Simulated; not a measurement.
# Run report: Eu3LuNi4Si8, single-point calculation (part 1 of 2)

The run: single-point calculation of Eu3LuNi4Si8 (16 atoms in the cell). Method and program: DFT PBE, scalar-relativistic, plane waves, PAW, spin-polarised.

The structure derives from a Materials Project entry. It belongs to a series of runs on one base structure; here: search for the state of the open shells. Figures and captions count atoms from 1; the log counts them from 0 in places.

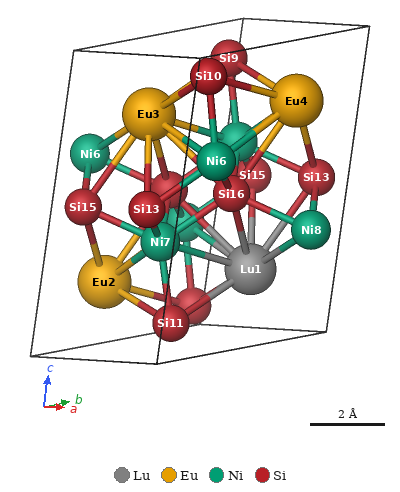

Figure 1. The input geometry (ball-and-stick view of the cell of the calculation, seen at an oblique angle; atoms are numbered from 1 in the order of the input). An atom can appear more than once, as a periodic image.

### Input file
```yaml
crystal:
  lattice:
    - [-4.0906801356, 0.0, 4.0017428271]
    - [-4.0906801356, 0.0, -4.0017428271]
    - [-2.0453400678, -8.262518628, 0.0]
  atoms:
    - { symbol: Lu, position: [0.5703439601, 0.8187761622, 0.2137647034] }
    - { symbol: Eu, position: [0.073980768, 0.3276155447, 0.2115443524], spin: 6.0 }
    - { symbol: Eu, position: [0.4253026775, 0.1831372263, 0.7826408941], spin: 6.0 }
    - { symbol: Eu, position: [0.9290221196, 0.6763591488, 0.7884325804], spin: 6.0 }
    - { symbol: Ni, position: [0.4663869216, 0.7122583851, 0.6391192732] }
    - { symbol: Ni, position: [0.9638537786, 0.2141767255, 0.6397343954] }
    - { symbol: Ni, position: [0.5283943426, 0.2806489444, 0.3589224659] }
    - { symbol: Ni, position: [0.0403255331, 0.7884841444, 0.357407631] }
    - { symbol: Si, position: [0.3947976683, 0.6424268396, 0.9175579701] }
    - { symbol: Si, position: [0.9013504194, 0.1439566654, 0.9228351611] }
    - { symbol: Si, position: [0.604504099, 0.3567563373, 0.0864557517] }
    - { symbol: Si, position: [0.1092223669, 0.8556073642, 0.0781012008] }
    - { symbol: Si, position: [0.7480628568, 1.0028381445, 0.4990627925] }
    - { symbol: Si, position: [0.2516331109, 0.504261795, 0.4980332379] }
    - { symbol: Si, position: [0.2530951788, -0.0031442267, 0.4952632092] }
    - { symbol: Si, position: [0.751504401, 0.4991004252, 0.4991562669] }
basis:
  ecutwfc: 420
kpoints:
  mp_grid: { grid: [1, 1, 1], shift: [0.0, 0.0, 0.0] }
hamiltonian:
  xc: pbe
scf:
  occupations: { method: gaussian, width: 0.05 }
output:
  forces: true
  stress: true
  eigenvalues: true
  populations: true
  hubbard: { sites: [{ species: Eu, l: f }] }
magnetization:
  spin_polarized: true
```

Run as:
```bash
dft run input.yaml --threads 8 --pin off --max-ram 14336MiB --backend cpu --events-out ev --progress --plain --runs-dir out
```

### Output
```
Warning: where an SCF of this run starts from atoms to list the orders of its open shells, Eu (sites 1, 2, 3, from 0) starts with 6.32 μB on its 4f shell, in the place of the 6.00 μB that the deck gives it: an open f shell starts with all that it can hold by Hund's first rule. To start from spheres of the given moment, type scf.initial_density.shell_occupations: []
Lu: projections on atomic orbitals take those of the free atom [Kr 4d10] 4f14 5s2 5p6 5d1 6s2, of charge +0.00 (hamiltonian.pseudopotentials.projection_atoms); the dataset's partial waves leave at most 5.1e-5 of an orbital's norm unspanned inside its sphere
Eu: projections on atomic orbitals take those of the free atom [Kr 4d10] 4f7 5s2 5p6 5d0 6s2, of charge +0.00 (hamiltonian.pseudopotentials.projection_atoms); the dataset's partial waves leave at most 1.0e-3 of an orbital's norm unspanned inside its sphere
Engine: dft, x86_64-unknown-linux-gnu
Pseudopotentials: kind: paw
Pseudopotential: Lu, paw, valence charge 25, recommended cutoff 420 eV (normal), Lu.paw
Pseudopotential: Eu, paw, valence charge 17, recommended cutoff 420 eV (normal), Eu.paw
Pseudopotential: Ni, paw, valence charge 18, recommended cutoff 420 eV (normal), Ni.paw
Pseudopotential: Si, paw, valence charge 4, recommended cutoff 420 eV (normal), Si.paw
Functional definition: PBE
  parameter kappa = 0.804
  parameter beta = 0.06672455060314922
  exchange = pbe_x(kappa = kappa, mu = beta*pi^2/3)
  correlation = pbe_c(beta = beta)
Crystal: 16 atoms, lattice volume = 270.512 Å³
Basis set: ecut = 420 eV, 5345 PW (Γ), exchange–correlation on 80×80×120 points (8 copies of the dense FFT grid, shifted against one another)
Bands: 119, of which v1, the nominal top of the filled ones, is band 90 counted from 1 (89 counted from 0)
Symmetry: 1 space group operations
Space group: P1 (ITA 1), of the structure as read, at distance tolerance 6.5e-5 Å
Magnetic group: BNS 1.1 (UNI 1), of the structure as read, at distance tolerance 6.5e-5 Å
k-points: 1
Non-local potential: Lu, projectors of the file, l = 0: 3, l = 1: 2, l = 2: 2, l = 3: 3
Non-local potential: Eu, projectors of the file, l = 0: 3, l = 1: 2, l = 2: 2, l = 3: 3
Non-local potential: Ni, projectors of the file, l = 0: 3, l = 1: 2, l = 2: 3, l = 3: 1
Non-local potential: Si, projectors of the file, l = 0: 2, l = 1: 2, l = 2: 2
PAW form: soft (Blöchl's): semilocal exchange-correlation on the pseudo side does not see the compensation charge
PAW one-centre angular grid: Lu, 590 points (default); XC on 64 Gauss nodes
PAW one-centre angular grid: Eu, 590 points (default); XC on 64 Gauss nodes
PAW one-centre angular grid: Ni, 590 points (default); XC on 64 Gauss nodes
PAW one-centre angular grid: Si, 110 points (default); XC on 64 Gauss nodes
Initial density: superposition of atomic densities (chi_scale 0.1, normalization cell, long waves kept (reshape's long-wave potential 0.16 eV rms))
Starting moments: Σ|m| = 18 μB on 3 of 16 sites
Initial wavefunctions: pseudopotential atomic-orbital guess
Functional: x = pbe(κ = 0.804, μ = 0.2195149727645171), c = pbe(β = 0.06672455060314922)
SCF iter   1: F=—  HF=-69488.736590 eV  |F-HF|=—  |Δ(HF+E_count)|=         —  Δρ=5.01e-2 (↑5.01e-2 ↓3.26e-2)  dr2=2.39e1  dr2_m=9.27e-1  M=18.000 μB ∫|m|=20.587 μB  β_m=0.30  ethr=3.10e-3  ⟨swp⟩=7.5  Hψ=1064  notcnv=0  defer=2
Mixer restart at iter 1: flushing history
preconditioner: auto → Resta (q_TF=auto, 2.549 Å⁻¹)  ε∞=10.0  [insulator: Δε(μ)=0.058 eV  Ē_g=8.702 eV  σ=0.050 eV  W_gap=0.59  n_scr=84 (ndim 8)  ℏωp=26.1 eV  f_vac=0.000  D(μ)=20.50/eV (n_scr^D=230)  ε∞_Penn≈10.0]
spin=Collinear: Resta preconditioning applied to the charge; magnetization (m = ρ↑ − ρ↓) channel mixes plain (no charge-response kernel on spin).
SCF iter   2: F=—  HF=-69483.610126 eV  |F-HF|=—  |Δ(HF+E_count)|=    5.13e0  Δρ=2.75e-2 (↑2.14e-2 ↓2.75e-2)  dr2=7.13e0  dr2_m=2.17e-1  M=18.041 μB ∫|m|=20.289 μB  β_m=0.30  ethr=3.10e-3  ⟨swp⟩=4.0  Hψ=463  notcnv=0  defer=29
preconditioner: auto → Kerker (q_TF=auto, 2.549 Å⁻¹)  [metal: Δε(μ)=0.046 eV  Ē_g=8.576 eV  σ=0.050 eV  W_gap=0.48  n_scr=84 (ndim 8)  ℏωp=26.1 eV  f_vac=0.000  D(μ)=22.11/eV (n_scr^D=264)]
spin=Collinear: Kerker preconditioning applied to the charge; magnetization (m = ρ↑ − ρ↓) channel mixes plain (no charge-response kernel on spin).
SCF iter   3: F=—  HF=-69486.573754 eV  |F-HF|=—  |Δ(HF+E_count)|=    2.96e0  Δρ=1.60e-2 (↑1.37e-2 ↓1.60e-2)  dr2=3.69e0  dr2_m=1.28e-1  M=18.175 μB ∫|m|=20.321 μB  β_m=0.44  ethr=3.10e-3  ⟨swp⟩=3.0  Hψ=490  notcnv=0  defer=26
SCF iter   4: F=—  HF=-69489.742366 eV  |F-HF|=—  |Δ(HF+E_count)|=    3.17e0  Δρ=1.56e-2 (↑1.56e-2 ↓1.14e-2)  dr2=2.26e0  dr2_m=5.36e-2  M=19.094 μB ∫|m|=20.200 μB  β_m=0.58  ethr=2.05e-3  ⟨swp⟩=4.5  Hψ=443  notcnv=0  defer=26
SCF iter   5: F=—  HF=-69490.462072 eV  |F-HF|=—  |Δ(HF+E_count)|=   7.20e-1  Δρ=1.06e-2 (↑1.06e-2 ↓8.82e-3)  dr2=8.14e-1  dr2_m=3.85e-2  M=19.855 μB ∫|m|=20.478 μB  β_m=0.50  ethr=1.25e-3  ⟨swp⟩=4.0  Hψ=471  notcnv=0  defer=28
SCF iter   6: F=—  HF=-69490.380419 eV  |F-HF|=—  |Δ(HF+E_count)|=   8.17e-2  Δρ=5.80e-3 (↑5.75e-3 ↓5.80e-3)  dr2=1.96e-1  dr2_m=1.40e-2  M=19.995 μB ∫|m|=20.658 μB  β_m=0.55  ethr=4.52e-4  ⟨swp⟩=4.0  Hψ=508  notcnv=0  defer=26
SCF iter   7: F=—  HF=-69490.460297 eV  |F-HF|=—  |Δ(HF+E_count)|=   7.99e-2  Δρ=3.73e-3 (↑3.73e-3 ↓2.68e-3)  dr2=8.54e-2  dr2_m=4.36e-3  M=20.000 μB ∫|m|=20.773 μB  β_m=0.58  ethr=1.09e-4  ⟨swp⟩=3.5  Hψ=505  notcnv=0  defer=28
SCF iter   8: F=—  HF=-69490.496800 eV  |F-HF|=—  |Δ(HF+E_count)|=   3.65e-2  Δρ=3.44e-3 (↑3.44e-3 ↓1.80e-3)  dr2=5.46e-2  dr2_m=3.36e-3  M=20.000 μB ∫|m|=20.880 μB  β_m=0.54  ethr=4.74e-5  ⟨swp⟩=3.5  Hψ=502  notcnv=0  defer=28
SCF iter   9: F=—  HF=-69490.499672 eV  |F-HF|=—  |Δ(HF+E_count)|=   2.87e-3  Δρ=1.13e-3 (↑1.13e-3 ↓9.76e-4)  dr2=9.45e-3  dr2_m=9.63e-4  M=20.000 μB ∫|m|=20.915 μB  β_m=0.76  ethr=3.03e-5  ⟨swp⟩=2.0  Hψ=452  notcnv=0  defer=28
SCF iter  10: F=—  HF=-69490.505805 eV  |F-HF|=—  |Δ(HF+E_count)|=   6.13e-3  Δρ=1.25e-3 (↑1.14e-3 ↓1.25e-3)  dr2=9.90e-3  dr2_m=2.29e-4  M=20.000 μB ∫|m|=20.952 μB  β_m=0.67  ethr=5.25e-6  ⟨swp⟩=3.0  Hψ=458  notcnv=0  defer=28
SCF iter  11: F=—  HF=-69490.505745 eV  |F-HF|=—  |Δ(HF+E_count)|=   5.91e-5  Δρ=7.62e-4 (↑7.36e-4 ↓7.62e-4)  dr2=3.74e-3  dr2_m=1.36e-4  M=20.000 μB ∫|m|=20.962 μB  β_m=0.56  ethr=5.25e-6  ⟨swp⟩=3.5  Hψ=438  notcnv=0  defer=29
SCF iter  12: F=—  HF=-69490.505552 eV  |F-HF|=—  |Δ(HF+E_count)|=   1.93e-4  Δρ=3.49e-4 (↑3.49e-4 ↓2.08e-4)  dr2=4.04e-4  dr2_m=6.61e-5  M=20.000 μB ∫|m|=20.962 μB  β_m=0.59  ethr=2.08e-6  ⟨swp⟩=3.0  Hψ=437  notcnv=0  defer=28
SCF iter  13: F=—  HF=-69490.505624 eV  |F-HF|=—  |Δ(HF+E_count)|=   7.15e-5  Δρ=1.17e-4 (↑1.17e-4 ↓8.17e-5)  dr2=4.61e-5  dr2_m=1.10e-5  M=20.000 μB ∫|m|=20.956 μB  β_m=0.76  ethr=2.25e-7  ⟨swp⟩=3.0  Hψ=456  notcnv=0  defer=28
SCF iter  14: F=—  HF=-69490.503409 eV  |F-HF|=—  |Δ(HF+E_count)|=   2.21e-3  Δρ=8.87e-5 (↑8.87e-5 ↓7.16e-5)  dr2=4.45e-5  dr2_m=1.55e-6  M=20.000 μB ∫|m|=20.953 μB  β_m=0.80  ethr=2.56e-8  ⟨swp⟩=2.5  Hψ=440  notcnv=0  defer=28
SCF iter  15: F=—  HF=-69490.503423 eV  |F-HF|=—  |Δ(HF+E_count)|=   1.35e-5  Δρ=8.32e-5 (↑8.32e-5 ↓7.74e-5)  dr2=4.83e-5  dr2_m=1.20e-7  M=20.000 μB ∫|m|=20.951 μB  β_m=0.59  ethr=2.47e-8  ⟨swp⟩=2.0  Hψ=437  notcnv=0  defer=28
SCF iter  16: F=—  HF=-69490.503417 eV  |F-HF|=—  |Δ(HF+E_count)|=   6.09e-6  Δρ=3.41e-5 (↑3.41e-5 ↓2.68e-5)  dr2=7.76e-6  dr2_m=1.46e-7  M=20.000 μB ∫|m|=20.951 μB  β_m=0.54  ethr=2.47e-8  ⟨swp⟩=2.0  Hψ=413  notcnv=0  defer=28
SCF iter  17: F=—  HF=-69490.503417 eV  |F-HF|=—  |Δ(HF+E_count)|=   4.12e-7  Δρ=1.79e-5 (↑1.79e-5 ↓1.48e-5)  dr2=2.83e-6  dr2_m=6.82e-8  M=20.000 μB ∫|m|=20.951 μB  β_m=0.53  ethr=4.31e-9  ⟨swp⟩=2.0  Hψ=418  notcnv=0  defer=28
SCF iter  18: F=—  HF=-69490.503417 eV  |F-HF|=—  |Δ(HF+E_count)|=   1.63e-7  Δρ=8.85e-6 (↑8.85e-6 ↓6.61e-6)  dr2=6.01e-7  dr2_m=2.41e-8  M=20.000 μB ∫|m|=20.951 μB  β_m=0.48  ethr=1.57e-9  ⟨swp⟩=2.0  Hψ=400  notcnv=0  defer=28
SCF iter  19: F=—  HF=-69490.503417 eV  |F-HF|=—  |Δ(HF+E_count)|=   1.36e-8  Δρ=4.37e-6 (↑4.37e-6 ↓3.28e-6)  dr2=1.51e-7  dr2_m=1.87e-8  M=20.000 μB ∫|m|=20.951 μB  β_m=0.65  ethr=3.34e-10  ⟨swp⟩=2.0  Hψ=412  notcnv=0  defer=28
SCF iter  20: F=—  HF=-69490.503417 eV  |F-HF|=—  |Δ(HF+E_count)|=   3.85e-8  Δρ=2.33e-6 (↑2.33e-6 ↓1.62e-6)  dr2=6.27e-8  dr2_m=2.73e-9  M=20.000 μB ∫|m|=20.951 μB  β_m=0.70  ethr=8.37e-11  ⟨swp⟩=2.0  Hψ=355  notcnv=0  defer=28
SCF iter  21: F=—  HF=-69490.503417 eV  |F-HF|=—  |Δ(HF+E_count)|=   3.41e-9  Δρ=2.32e-6 (↑2.32e-6 ↓1.91e-6)  dr2=3.57e-8  dr2_m=4.43e-10  M=20.000 μB ∫|m|=20.951 μB  β_m=0.56  ethr=3.48e-11  ⟨swp⟩=2.0  Hψ=402  notcnv=0  defer=28
SCF iter  22: F=-69490.503417 eV  HF=-69490.503417 eV  |F-HF|=4.44e-8  |Δ(HF+E_count)|=   2.04e-9  Δρ=3.22e-6 (↑3.22e-6 ↓1.39e-6)  dr2=4.67e-8  dr2_m=4.76e-9  M=20.000 μB ∫|m|=20.951 μB  ethr=1.98e-11  ⟨swp⟩=14.0  Hψ=1722  notcnv=0
SCF 1 converged in 22 iterations: F = -69490.503417 eV  dr2 = 4.67e-8
  greatest PAW one-centre occupation: 1.001 electrons in one spin orbital (limit 2), on the Ni atom at site 5 (counted from 0), in its partial waves of l = 1
```

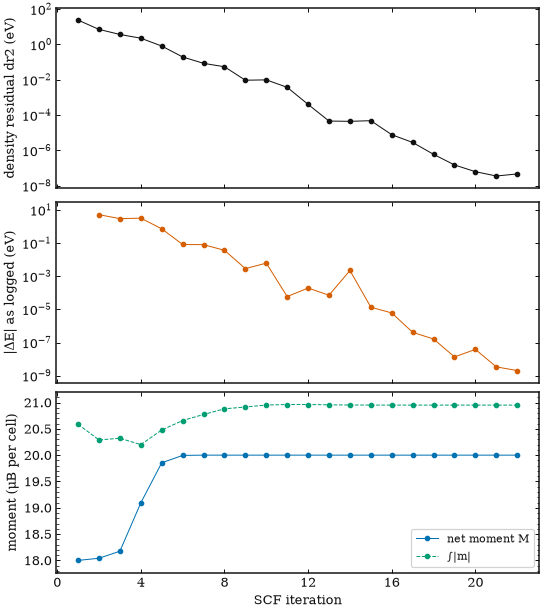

Figure 2. Convergence of the self-consistent field: density residual dr2, size of the energy change and magnetic moment against the SCF iteration. The residual falls almost steadily, with no more than small rises. The net moment goes from 18.0 to 20.0 μB per cell.

```
SCF converged after 22 iterations
Magnetization: 20.0000 μB (100.0000 up, 80.0000 down)
Absolute magnetization: 20.9597 μB (∫|ρ↑−ρ↓|, with the PAW one-centre terms)
Spin contamination: 0.3452 ħ² per cell (⟨S²⟩ above its minimum at these occupations)
Per-site moments (μB) at R_I (Å): [(0.013681764350252293, 1.2437847086171399), (6.531526493379509, 1.2531554107897425), (6.537721401975734, 1.2493246486499427), (6.544114732028001, 1.2552868623546196), (-0.04234963694139403, 0.9490112353348686), (-0.06400173080723542, 0.9504679108165286), (-0.04850108278963214, 0.9290368729420216), (-0.05329911024466405, 0.9480680730336383), (-0.008867406567659199, 0.9490112353348686), (-0.008073286681407704, 0.9650882302221035), (-0.009145665061355323, 0.9290368729420216), (-0.010834710463875328, 0.9519812577023405), (-0.011300762072040872, 0.9502162141184861), (-0.011040689916984982, 0.9480680730336383), (-0.011473292016948735, 0.9499225900619198), (-0.010919154312345166, 0.9504679108165286)]
Free energy (F): -69490.503417 eV
Harris-Foulkes:  -69490.503417 eV  (|F-HF|=4.44e-8)
Internal energy: -69490.481975 eV  (E = F + TS)
E sigma→0 (E₀):  -69490.492696 eV
Entropy (-TS):   -0.021442 eV (-1.340 meV/atom)
Fermi energy:    12.738030 eV
```

Time and hardware: the PBE single point behind this (16 atoms in its input) needed 2.8 s of wall time on 8 threads of Intel Xeon 6975P-C (Granite Rapids), with a peak memory of 0.69 GiB. The host was shared, so the time is rough. The program was a development build.
